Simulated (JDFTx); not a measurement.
**Band-structure run of NiS**

NiS (P6₃/mmc, 4 atoms in the cell), computed with Kohn-Sham DFT of a periodic cell, PBEsol, PseudoDojo-SR-PBEsol-0.4.1-standard, spin-polarised (JDFTx 1.7.0 (patched build)).

The structure derives from an entry of the Crystallography Open Database.

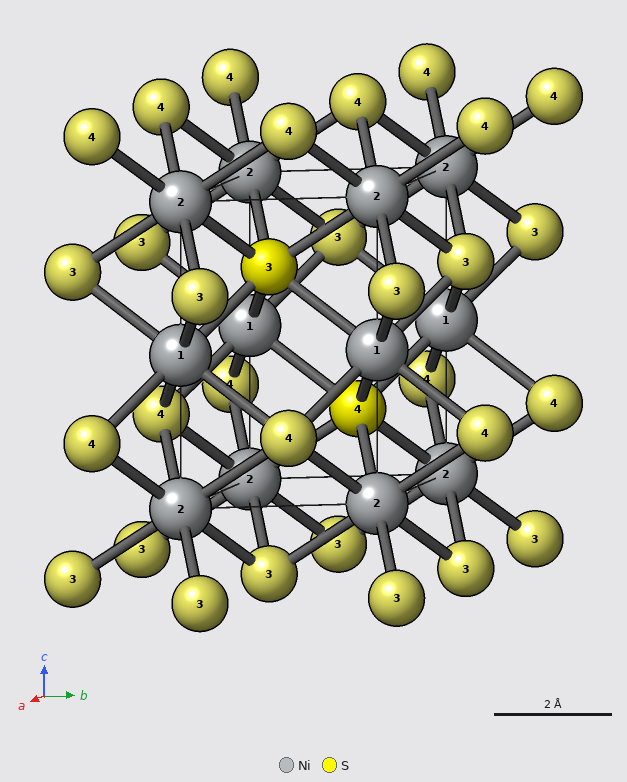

*The input geometry (ball-and-stick view of the cell of the calculation, seen slightly off an axis; neighbours outside the cell are drawn fainter; atoms are numbered from 1 in the order of the input). An atom can appear more than once, as a periodic image.*

**Input**
```
lattice \
    6.4723119768    -3.2361559884     0.0000000000 \
    0.0000000000     5.6051865932     0.0000000000 \
    0.0000000000     0.0000000000    10.0911375055
coords-type Cartesian
ion Ni     0.0000000000     0.0000000000     5.0455687528 1
ion Ni     0.0000000000     0.0000000000     0.0000000000 1
ion S      3.2361559887     1.8683955309     7.5683531291 1
ion S     -0.0000000003     3.7367910623     2.5227843764 1

ion-species pseudo/Ni.upf
ion-species pseudo/S.upf
elec-cutoff 49 392
elec-ex-corr gga-PBEsol
elec-smearing Fermi 0.0018374661
elec-n-bands 33
spintype z-spin
initial-magnetic-moments Ni 1 1
elec-initial-magnetization 0.18479 yes
electronic-minimize nIterations 30 energyDiffThreshold 1e-06
davidson-band-ratio 1.3
forces-output-coords Cartesian
include path.kpoints
symmetries none
fix-electron-density run.$VAR

dump-name bands.$VAR
dump End Ecomponents EigStats BandEigs Kpoints Forces
```

**File path.kpoints**
```
kpoint +0.0000000000 +0.0000000000 +0.0000000000 0.020000000000
kpoint +0.0833333333 +0.0000000000 +0.0000000000 0.020000000000
kpoint +0.1666666667 +0.0000000000 +0.0000000000 0.020000000000
kpoint +0.2500000000 +0.0000000000 +0.0000000000 0.020000000000
kpoint +0.3333333333 +0.0000000000 +0.0000000000 0.020000000000
kpoint +0.4166666667 +0.0000000000 +0.0000000000 0.020000000000
kpoint +0.5000000000 +0.0000000000 +0.0000000000 0.020000000000
kpoint +0.4444444444 +0.1111111111 +0.0000000000 0.020000000000
kpoint +0.3888888889 +0.2222222222 +0.0000000000 0.020000000000
kpoint +0.3333333333 +0.3333333333 +0.0000000000 0.020000000000
kpoint +0.2916666667 +0.2916666667 +0.0000000000 0.020000000000
kpoint +0.2500000000 +0.2500000000 +0.0000000000 0.020000000000
kpoint +0.2083333333 +0.2083333333 +0.0000000000 0.020000000000
kpoint +0.1666666667 +0.1666666667 +0.0000000000 0.020000000000
kpoint +0.1250000000 +0.1250000000 +0.0000000000 0.020000000000
kpoint +0.0833333333 +0.0833333333 +0.0000000000 0.020000000000
kpoint +0.0416666667 +0.0416666667 +0.0000000000 0.020000000000
kpoint +0.0000000000 +0.0000000000 +0.0000000000 0.020000000000
kpoint +0.0000000000 +0.0000000000 +0.1666666667 0.020000000000
kpoint +0.0000000000 +0.0000000000 +0.3333333333 0.020000000000
kpoint +0.0000000000 +0.0000000000 +0.5000000000 0.020000000000
kpoint +0.0714285714 +0.0000000000 +0.5000000000 0.020000000000
kpoint +0.1428571429 +0.0000000000 +0.5000000000 0.020000000000
kpoint +0.2142857143 +0.0000000000 +0.5000000000 0.020000000000
kpoint +0.2857142857 +0.0000000000 +0.5000000000 0.020000000000
kpoint +0.3571428571 +0.0000000000 +0.5000000000 0.020000000000
kpoint +0.4285714286 +0.0000000000 +0.5000000000 0.020000000000
kpoint +0.5000000000 +0.0000000000 +0.5000000000 0.020000000000
kpoint +0.4583333333 +0.0833333333 +0.5000000000 0.020000000000
kpoint +0.4166666667 +0.1666666667 +0.5000000000 0.020000000000
kpoint +0.3750000000 +0.2500000000 +0.5000000000 0.020000000000
kpoint +0.3333333333 +0.3333333333 +0.5000000000 0.020000000000
kpoint +0.2962962963 +0.2962962963 +0.5000000000 0.020000000000
kpoint +0.2592592593 +0.2592592593 +0.5000000000 0.020000000000
kpoint +0.2222222222 +0.2222222222 +0.5000000000 0.020000000000
kpoint +0.1851851852 +0.1851851852 +0.5000000000 0.020000000000
kpoint +0.1481481481 +0.1481481481 +0.5000000000 0.020000000000
kpoint +0.1111111111 +0.1111111111 +0.5000000000 0.020000000000
kpoint +0.0740740741 +0.0740740741 +0.5000000000 0.020000000000
kpoint +0.0370370370 +0.0370370370 +0.5000000000 0.020000000000
kpoint +0.0000000000 +0.0000000000 +0.5000000000 0.020000000000
kpoint +0.5000000000 +0.0000000000 +0.5000000000 0.020000000000
kpoint +0.5000000000 +0.0000000000 +0.3333333333 0.020000000000
kpoint +0.5000000000 +0.0000000000 +0.1666666667 0.020000000000
kpoint +0.5000000000 +0.0000000000 +0.0000000000 0.020000000000
kpoint +0.3333333333 +0.3333333333 +0.0000000000 0.020000000000
kpoint +0.3333333333 +0.3333333333 +0.1250000000 0.020000000000
kpoint +0.3333333333 +0.3333333333 +0.2500000000 0.020000000000
kpoint +0.3333333333 +0.3333333333 +0.3750000000 0.020000000000
kpoint +0.3333333333 +0.3333333333 +0.5000000000 0.020000000000
```

Launched with:
```bash
jdftx -c 2 -i bands.in -o bands.out
```

**Log**
```
*************** JDFTx 1.7.0 (patched build) ***************

Input parsed successfully to the following command list (including defaults):
[... the input with its defaults ...]

---------- Initializing the Grid ----------
R =
[      6.47231     -3.23616            0  ]
[            0      5.60519            0  ]
[            0            0      10.0911  ]
unit cell volume = 366.091
G =
[   0.970779    0.56048         -0  ]
[          0    1.12096          0  ]
[          0         -0   0.622644  ]
Minimum fftbox size, Smin = [  60  60  92  ]
Chosen fftbox size, S = [  60  60  96  ]

---------- Initializing tighter grid for wavefunction operations ----------
R =
[      6.47231     -3.23616            0  ]
[            0      5.60519            0  ]
[            0            0      10.0911  ]
unit cell volume = 366.091
G =
[   0.970779    0.56048         -0  ]
[          0    1.12096          0  ]
[          0         -0   0.622644  ]
Minimum fftbox size, Smin = [  44  44  64  ]
Chosen fftbox size, S = [  48  48  64  ]

---------- Exchange Correlation functional ----------
Initalized PBEsol GGA exchange.
Initalized PBEsol GGA correlation.

---------- Setting up pseudopotentials ----------
Width of ionic core gaussian charges (only for fluid interactions / plotting) set to 0

Reading pseudopotential file 'pseudo/Ni.upf':
  'Ni' pseudopotential, 'PBESOL' functional
  Generated using ONCVPSP code by D. R. Hamann
  18 valence electrons, 4 orbitals, 6 projectors, 1001 radial grid points, with lMax = 2
    3S    l: 0   occupation:  2.0   eigenvalue: -4.070998
    3P    l: 1   occupation:  6.0   eigenvalue: -2.618562
    3D    l: 2   occupation:  8.0   eigenvalue: -0.327098
    4S    l: 0   occupation:  2.0   eigenvalue: -0.208097
  Core radius for overlap checks: 1.60 bohrs.

Reading pseudopotential file 'pseudo/S.upf':
  'S' pseudopotential, 'PBESOL' functional
  Generated using ONCVPSP code by D. R. Hamann
  6 valence electrons, 2 orbitals, 6 projectors, 1001 radial grid points, with lMax = 2
    3S    l: 0   occupation:  2.0   eigenvalue: -0.631879
    3P    l: 1   occupation:  4.0   eigenvalue: -0.256451
  Core radius for overlap checks: 1.58 bohrs.

Initialized 2 species with 4 total atoms.

Folded 50 k-points by 1x1x1 to 50 k-points.

---------- Setting up k-points, bands, fillings ----------
No reducable k-points.
Computing the number of bands and number of electrons
Calculating initial fillings.
nElectrons:  48.000000   nBands: 33   nStates: 100

----- Setting up reduced wavefunction bases (one per k-point) -----
average nbasis = 6002.000 , ideal nbasis = 5997.604

---------- Setting up ewald sum ----------
Optimum gaussian width for ewald sums = 2.265148 bohr.
Real space sum over 1089 unit cells with max indices [  5  5  4  ]
Reciprocal space sum over 2873 terms with max indices [  6  6  8  ]

---------- Allocating electronic variables ----------
Reading n_up from file 'run.n_up' ... done
Reading n_dn from file 'run.n_dn' ... done
Initializing wave functions:  linear combination of atomic orbitals
Note: number of bands (33) exceeds available atomic orbitals (28)

----------- Band structure minimization -------------
Minimization will be done independently for each quantum number.

---- Minimization of quantum number:     0  [ +0.0000000 +0.0000000 +0.0000000 ]  0.020000000  spin +1 ----
BandDavidson: Iter:   0  Eband: -0.093353715953516
BandDavidson: Iter:   1  Eband: -0.116839563233006  dEband: -2.348585e-02
BandDavidson: Iter:   2  Eband: -0.122930947829500  dEband: -6.091385e-03
BandDavidson: Iter:   3  Eband: -0.123758229678707  dEband: -8.272818e-04
[... 1447 lines of inner loops ...]
BandDavidson: Iter:   9  Eband: -0.129572788545954  dEband: -1.646289e-06
BandDavidson: Iter:  10  Eband: -0.129573506503633  dEband: -7.179577e-07
BandDavidson: Converged (dEband<1.000000e-06)
	FillingsUpdate:  mu: +0.481741223  nElectrons: 48.000000  magneticMoment: [ Abs: 0.18867  Tot: +0.18479 ]
WARNING: these k-points are no uniform mesh, so that mu and the fillings of partly filled bands are only those of these points: take mu from the calculation that made the density or potential.

Dumping 'bands.eigStats' ...
	eMin: -3.309826 at state 0 ( [ +0.000000 +0.000000 +0.000000 ] spin 1 )
	HOMO: +0.483121 at state 8 ( [ +0.388889 +0.222222 +0.000000 ] spin 1 )
	mu  : +0.481741
	LUMO: +0.480577 at state 61 ( [ +0.250000 +0.250000 +0.000000 ] spin -1 )
	eMax: +0.923713 at state 78 ( [ +0.458333 +0.083333 +0.500000 ] spin -1 )
	HOMO-LUMO gap: -0.002545
	Optical gap  : +0.001597 at state 61 ( [ +0.250000 +0.250000 +0.000000 ] spin -1 )
Done!
```

**Key numbers**

| quantity | value |
| --- | --- |
| outcome | converged |
| space group (tolerance 0.01 Å) | P6₃/mmc (194) |
| electrons treated | 48 |
| gap on the band path | 0.00 eV |
| hardware | 2 threads of Arm Neoverse V1, 24 GiB of memory available, shared host |
| wall time | 3.1 min (CPU time 5.7 min) |
| peak memory | 0.43 GiB |

**Notes**

The settings depart from the standard set-up of this series, which can bear on the numbers. Points of doubt noted for this run: coarse mesh.
